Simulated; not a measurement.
# BaSiO₃: crystal structure

BaSiO₃, monoclinic, space group C2/c (No. 15), a = 12.905 Å, b = 7.469 Å, c = 11.274 Å and β = 111.9°. The picture shows the structure after relaxing cell and atoms with PBEsol.

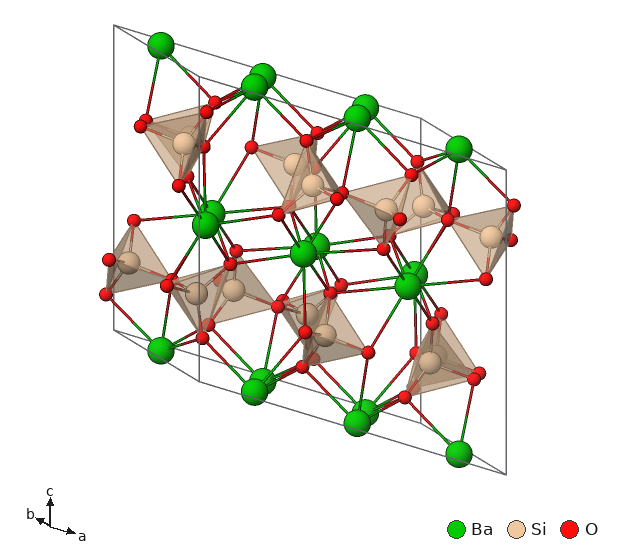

The Si atoms sit inside the shaded polyhedra. Thin lines mark the conventional cell. Atoms beyond the cell are drawn where they complete the neighbours of those inside.

Each Ba has eight O neighbours, 2.63–2.87 Å away. Each Si has four O neighbours, 1.60–1.68 Å away, at the corners of a distorted tetrahedron. The SiO₄ tetrahedra share corners with one another. The bonds link all atoms into one three-dimensional net.

With 12 formula units in a cell of 1008.3 Å³ the density is 4.22 g/cm³. The structure is taken as given: this run doesn't tell whether it is the form that the compound takes at room conditions.

Measured cost: 3.5 min on 4 threads of Arm Neoverse V1, shared host (cell relaxation, PBEsol, BaSiO3, 30 atoms, k-mesh 4×4×3, cutoff 420 eV).
